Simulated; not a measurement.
# AlN (F-43m): Bi_Al, q = +1, part 2 of 2

How does the lattice of AlN (F-43m) respond to Bi_Al at charge +1, and which states lie at the filling edge? The model is a cell of 54 host atoms with 1 Al taken out and 1 Bi put in.

Plane-wave PAW DFT, r2SCAN; relaxation and single points of a defect supercell at fixed charge in a uniform background.

So far: The starting structure; Relaxation, r2SCAN.

## Step 2: Relaxation, r2SCAN (continued)

Level of this step: plane-wave PAW DFT, r2SCAN; relaxation of all atoms of a defect supercell at fixed charge in a uniform background; PAW set soft_1.

Relaxation path:

```csv
step,energy less that of the first step (eV),largest force component (eV/Å)
1,0.0000,5.2724
2,-4.1936,1.3960
3,-4.8070,0.3776
4,-4.8362,0.0907
5,-4.8385,0.0352
6,-4.8392,0.0182
```

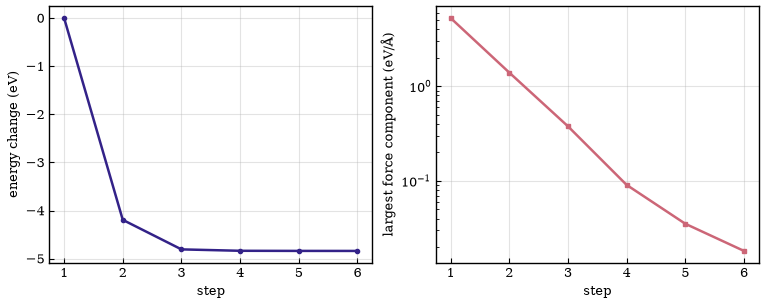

Energy and largest force along the relaxation.

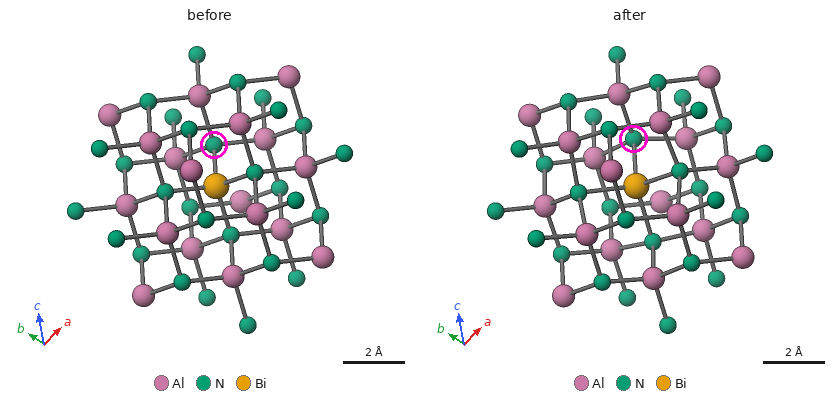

Before and after: the atoms that start within 5 Å of the centre. N36, which moves most, is ringed if it is among them.

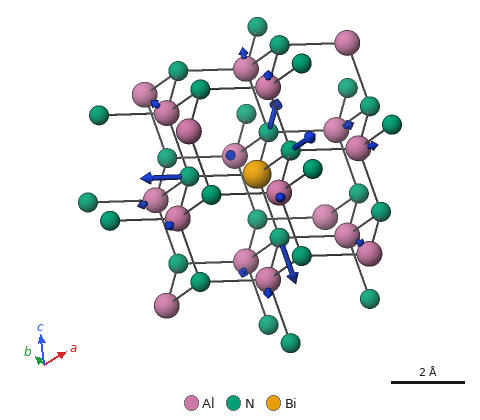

Displacements in the relaxation from the typed sites near the centre, exaggerated, the mean shift taken out; the longest in the cell stands for 0.28 Å.

The atoms that moved most (Å, from the sites as typed, ahead of the random displacement, the mean shift of all atoms taken out):

```csv
atom,dx,dy,dz,length
N36,0.162,0.162,0.162,0.280
N30,-0.147,0.143,-0.147,0.253
N18,0.143,-0.147,-0.147,0.252
N34,-0.147,-0.147,0.143,0.252
Al31,0.050,0.050,-0.010,0.072
Al53,-0.010,0.050,0.050,0.072
Al23,0.050,-0.010,0.050,0.072
Al29,-0.048,-0.013,-0.048,0.070
```

The largest force component ends at 0.0182 eV/Å, within the tolerance of 0.02 eV/Å. The energy fell by 4.84 eV, counted from the randomly displaced start.

Neighbours of Bi35 at the end:

```csv
atom,distance (Å)
N34,2.149
N30,2.149
N18,2.149
N36,2.160
Al31,3.150
Al53,3.150
Al23,3.151
Al25,3.156
Al13,3.156
Al47,3.156
Al51,3.156
Al5,3.156
Al21,3.156
Al29,3.168
Al17,3.168
Al33,3.168
```

## Step 3: Single point

The relaxed structure is kept and the sampling changed to a 2×2×2 shifted mesh. This run also reports how far each state near the gap is spread, and the spin density at the nuclei.

The sampling is now a 2×2×2 shifted mesh.

qp1_M1.point/input.yaml reads:

```yaml
crystal:
  checkpoint: "../qp1_M1.relax.run"
  host: checkpoint
total_charge: 1
basis:
  ecutwfc: 500
  xc_grid: 2
hamiltonian:
  xc: r2scan
  pseudopotentials: { kind: paw, paw: { folder: soft_1 } }
kpoints:
  mp_grid: { grid: [2, 2, 2], shift: [0.5, 0.5, 0.5] }
magnetization:
  spin_polarized: true
  initial_magnetization: 1
  spin_locking: { lock_magnetization: hard }
scf:
  occupations: { method: fermi_dirac, width: 0.01 }
  max_iter: 60
output:
  forces: true
  eigenvalues: true
  charged_corrections:
    epsilon: 4.64
    static_epsilon: 8.51
    defect_position: [0.333333, 0.666667, 0.666667]
  eigenstates: { localisation: true }
  populations: true
  efg: {}
checkpoint:
  read: "../qp1_M1.relax.run"
  write: "../qp1_M1.point.run"
  compress: false
  write_wavefunctions: false
  write_every: 100000
```

Run with:

```bash
$ dft run input.yaml --threads 4 --pin off --max-ram 7536MiB --backend cpu --events-out ev --progress --plain --runs-dir out
```

Numbers of over 12 decimals in the logs are rounded to 6 here.

The log of the run:

```text
[...]
crystal.checkpoint: the structure is that of <dir>, a `relax` run, at its step 6: its result, under r2scan at a charge of 1 e; 54 atoms read, 0 with a starting moment; crystal.structure_sha256 for this input is
Bi: output.efg is read without spin–orbit coupling, which moves field gradients at and beside such atoms by some per cent and up to a factor of two; PAW files take it under magnetization.noncollinear and magnetization.spin_orbit
[...]
Crystal: 54 atoms, lattice volume = 563.102 Å³
Basis set: ecut = 500 eV, 14331 PW (Γ), exchange–correlation on 144×144×144 points (8 copies of the dense FFT grid, shifted against one another)
Bands: 168, of which v1, the nominal top of the filled ones, is band 114 counted from 1 (113 counted from 0)
Symmetry: 1 space group operations
[...]
k-points: 4 of 8 (time reversal used)
[...]
Stability of the state it starts from, as read at its close in the collinear treatment: not read, because the mixer in use, unlike msr1, does not test its closes by its own steps (another_mixer); its run was given moments
Starting moments: Σ|m| = 1 μB on 54 of 54 sites; this step starts from the density that it was given
[...]
SCF iter   9: F=-36942.474438 eV  HF=-36942.474438 eV  |F-HF|=5.64e-9  |Δ(HF+E_count)|=   1.77e-7  Δρ=2.17e-6 (↑2.17e-6 ↓2.06e-6)  dr2=7.92e-8  dr2_τ=6.67e-10  dr2_m=7.12e-10  M=1.000 μB ∫|m|=1.240 μB  ethr=4.41e-11  ⟨swp⟩=7.1  Hψ=6424  notcnv=0
SCF 1 converged in 9 iterations: F = -36942.474438 eV  dr2 = 7.92e-8
[...]
this state was not tested for a lower state beside it, because the mixer in use, unlike msr1, does not test its closes by its own steps (another_mixer; see scf.mixing.algorithm and scf.lower_state_search)
SCF converged after 9 iterations
Magnetization: 1.0000 μB (114.0000 up, 113.0000 down)
Absolute magnetization: 1.2330 μB (∫|ρ↑−ρ↓|, with the PAW one-centre terms)
[...]
Per-site moments (μB) at R_I (Å): [(5.487277235416754e-6, 0.779037), (-8.515744757784348e-5, 0.779165), (4.924347649630504e-6, 0.779165), [... 51 left out ...]
Free energy (F): -36942.474438 eV
[...]
Internal energy: -36942.474438 eV  (E = F + TS)
E sigma→0 (E₀):  -36942.474438 eV
Fermi energy:    9.872011 (↑ 10.427939, ↓ 8.668946) eV
[...]
--- Forces (eV/Å), atoms counted from 1 ---
  atom   1  Al     0.02399270     0.04762106     0.04773097
  atom   2  N     -0.03665069    -0.03427416    -0.03319802
  [... 2 atoms left out ...]
  atom   5  Al     0.00755625     0.06211930     0.09261624
  [... 7 atoms left out ...]
  atom  13  Al     0.00772784     0.09167837     0.06158834
  [... 3 atoms left out ...]
  atom  17  Al     0.03937561     0.02843016     0.02907666
  atom  18  N      0.06314208    -0.09395096    -0.09315658
  [... 2 atoms left out ...]
  atom  21  Al     0.09251018     0.06124507     0.00713185
  [... 8 atoms left out ...]
  atom  30  N     -0.09335624     0.06384568    -0.09334657
  [... 2 atoms left out ...]
  atom  33  Al     0.02903819     0.02827609     0.03804699
  atom  34  N     -0.09393221    -0.09379518     0.06403833
  atom  35  Bi     0.02867977     0.02703234     0.02819300
  atom  36  N     -0.00307600    -0.00355908    -0.00292659
  [... 18 atoms left out ...]
  max |Σ_I F_I| component: 9.93e-3 eV/Å
--- PAW observables at the nuclei: V_zz in 10²¹ V/m², potentials from the cell's mean, atoms counted from 1 ---
  [... 8 lines on atoms farther from the defect left out ...]
  atom   5  Al V_zz =    -1.098412   η = 0.5255   by run symmetry: allowed
            electrostatic potential = -1231.732330 V   contact ρ = 10108.277463 e/Å³   contact ρ_s (e/Å³): all electrons -0.033067, valence -0.032212
  [... 14 lines on atoms farther from the defect left out ...]
  atom  13  Al V_zz =    -1.097100   η = 0.5267   by run symmetry: allowed
[...]
atom  17  Al V_zz =    -1.100629   η = 0.7868   by run symmetry: allowed
[...]
atom  18  N  V_zz =    +3.512031   η = 0.0076   by run symmetry: allowed
[...]
atom  21  Al V_zz =    -1.097681   η = 0.5264   by run symmetry: allowed
[...]
atom  30  N  V_zz =    +3.512450   η = 0.0076   by run symmetry: allowed
[...]
atom  33  Al V_zz =    -1.100500   η = 0.7845   by run symmetry: allowed
[...]
atom  34  N  V_zz =    +3.512475   η = 0.0076   by run symmetry: allowed
[...]
atom  35  Bi V_zz =    +0.179986   η = 0.0856   by run symmetry: allowed
[...]
atom  36  N  V_zz =    +3.525439   η = 0.0001   by run symmetry: allowed
[...]
--- Charged-cell corrections in eV (Makov–Payne, q = +1.000 e, ε = 4.640 of the electrons, 8.510 with the ions) ---
[...]
E_corr1          = +0.542727  (monopole, q²α_M/2εL)
  F Makov-Payne    = n/a  (the rows are of the electrons' constant alone; dft place-levels tells what screens the charge)
[...]
--- Band table (eV; the first three rows and the last of 8) ---
[...]
[... further k-points left out ...]
--- Löwdin populations: 54 sites ---
  site symbol       q [e]    m [muB]
     0     Al      1.8775     0.0002
     1      N      6.0380    -0.0001
  [... 2 atoms left out ...]
     4     Al      1.8882    -0.0021
  [... 7 atoms left out ...]
    12     Al      1.8882    -0.0021
  [... 3 atoms left out ...]
    16     Al      1.8883    -0.0025
    17      N      5.9718     0.2123
  [... 2 atoms left out ...]
    20     Al      1.8881    -0.0021
  [... 8 atoms left out ...]
    29      N      5.9718     0.2124
  [... 2 atoms left out ...]
    32     Al      1.8883    -0.0025
    33      N      5.9718     0.2121
    34     Bi     13.4806     0.0946
    35      N      5.9684     0.2363
  [... 18 atoms left out ...]
  spilling = 0.007714 (of n_electrons = 227.000000)
```

Wall time 2 min (4 threads of Arm Neoverse V1, shared host); peak memory 3 GiB.

Under r2SCAN at a 2×2×2 shifted mesh the largest force component on this structure is 0.09 eV/Å.

States next to the filling edge at the first k-point, on the run's own zero (eigenstates.tsv). The participation number counts the atoms that a state is spread over, of 54; bands count from 0.

```csv
spin,band,energy (eV),occupation,participation,largest share on,share
down,107,6.865,1.00,27.0,N12,0.08
down,108,6.865,1.00,27.0,N28,0.07
down,109,6.948,1.00,28.2,N50,0.07
down,110,6.948,1.00,28.2,N42,0.08
down,111,7.159,1.00,33.7,N40,0.05
down,112,7.159,1.00,33.7,N44,0.05
down,113,10.172,0.00,7.2,Bi35,0.19
down,114,12.007,0.00,27.9,Bi35,0.12
down,115,12.105,0.00,28.4,Bi35,0.13
down,116,12.105,0.00,28.4,Bi35,0.13
down,117,12.561,0.00,51.0,N10,0.03
up,108,6.813,1.00,30.9,N16,0.06
up,109,6.896,1.00,33.9,N10,0.05
up,110,6.896,1.00,33.9,N10,0.05
up,111,7.128,1.00,29.9,N40,0.07
up,112,7.128,1.00,29.9,N44,0.06
up,113,9.283,1.00,6.9,Bi35,0.20
up,114,11.852,0.00,19.9,Bi35,0.17
up,115,11.960,0.00,19.2,Bi35,0.18
up,116,11.960,0.00,19.2,Bi35,0.18
up,117,12.521,0.00,50.1,N10,0.03
up,118,12.738,0.00,41.7,Bi35,0.06
```

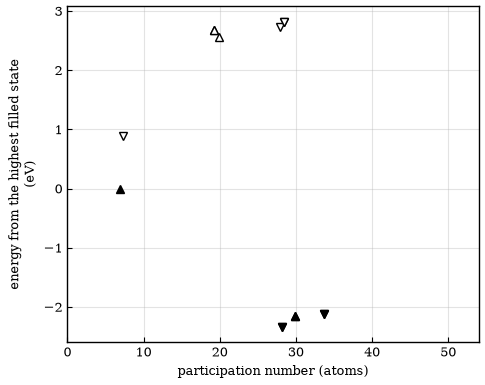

States next to the filling edge at the first k-point: energy against spread. Filled marks are occupied, open marks empty; triangles up and down are the spins.

Under r2SCAN at the first k-point of a 2×2×2 shifted mesh, the highest filled state is spin up, spread over 7 of 54 atoms, and the lowest empty one, 0.89 eV above it, is spin down, spread over 7 of 54 atoms.

Valence electrons by atom (Löwdin), nearest atoms first, with the excess over far atoms of the same element, which can also hold differences between inequivalent host sites (the log counts sites from 0):

```csv
atom,distance from the centre (Å),electrons,excess
Bi35,0.02,13.481,-
N18,2.14,5.972,-0.073
N34,2.14,5.972,-0.073
N30,2.15,5.972,-0.073
N36,2.18,5.968,-0.077
Al5,3.15,1.888,0.013
Al21,3.15,1.888,0.013
Al17,3.15,1.888,0.014
```

The largest moments in the atoms' spheres: N36 0.19, N30 0.17, N18 0.17, N34 0.17, Bi35 0.08, N24 0.01 μB.

Contact couplings A = (2/3) μ0 ge μB gN μN ρs / (2S h), for each element's most abundant magnetic isotope:

```csv
atom,isotope,distance from the centre (Å),contact spin density (e/Å³),A (MHz)
Bi35,209Bi,0.02,192,20850.3
N36,14N,2.18,0.865,41.4
N30,14N,2.15,0.851,40.7
N18,14N,2.14,0.851,40.7
N34,14N,2.14,0.850,40.7
Al31,27Al,3.17,-0.0415,-7.2
Al53,27Al,3.17,-0.0415,-7.2
Al23,27Al,3.16,-0.0415,-7.2
Al29,27Al,3.16,-0.0366,-6.3
Al17,27Al,3.15,-0.0366,-6.3
```

From the caveats of place-levels on the r2SCAN run of this state at a 2×2×2 shifted mesh, each cut to its opening words:

- charge +1 (1 μB): its alignment with the host at atomic sites is doubtful: the mean over the far sites moves by +0.1090 eV from their farther parts to their nearer, more than [...]
- charge +1 (1 μB): flagged: stability check not made

## Step 4: Summary of results

| Property | Result |
| --- | --- |
| charge | +1 |
| total moment | 1.00 μB, locked in the input |
| energy gained in the first finished relaxation of this state as set up | 4.84 eV, from the randomly displaced start |
| largest displacement from the ideal sites | 0.28 Å |
| neighbours of Bi35 | N 2.15, N 2.15, N 2.15, N 2.16, Al 3.15, Al 3.15, Al 3.15, Al 3.16, Al 3.16, Al 3.16, Al 3.16, Al 3.16, Al 3.16, Al 3.17 Å |
| correction by place-levels, image charge and alignment (r2SCAN) | 0.82 eV |
| move of Bi35 off its site | 0.01 Å |
| highest filled state at the first k-point | spin up, spread over 7 of 54 atoms |
| lowest empty state at the first k-point | 0.89 eV above it, spin down, spread over 7 of 54 atoms |
| largest moment in an atom's sphere | 0.19 μB on N36; 3 others come within a tenth of that |
| largest contact hyperfine coupling | 20850 MHz (209Bi, Bi35) |

In words: At charge +1 the cell relaxes by 4.84 eV from its start (a figure that depends in part on that start) in its first finished relaxation; after the last one (r2SCAN) atoms stand up to 0.28 Å from the ideal sites; at the first k-point the highest filled state is spread over 7 of 54 atoms and the lowest empty one lies 0.89 eV above it. place-levels (r2SCAN) holds charge +1 at 1 μB, and puts (+1/0) at 2.65 eV above the valence top, with a gap of 3.92 eV. The energy fell by 4.839 eV from the randomly displaced start; against the sites as typed, N36 ends farthest off, by 0.28 Å, once the mean shift is taken out. Against a neutral run at the same places, place-levels reads the difference in charge as narrow (0.87 Å where it is widest against the cell, wide from 1.31 Å); the carrier so read can be that of either run. Limits: r2SCAN makes the gap too small and tends to spread out bound carriers; spin–orbit coupling, which can matter with heavy atoms, is left out.

[Logs are printed without paths, hosts, clocks, repeated set-up lines and the standing remarks that a program may print on its own settings, such as how far it seeks lower states.]

[Hosts, paths, dates, database ids (printed as entryN), source tags and the programs' standing remarks are cut or masked in the printed files.]

[A defect's name tells the site on which it was built; relaxed atoms can leave that site.]

[For some hosts the program warned that the k-mesh of the response run may be too coarse for force constants and the static dielectric constant; such warnings are not shown here.]
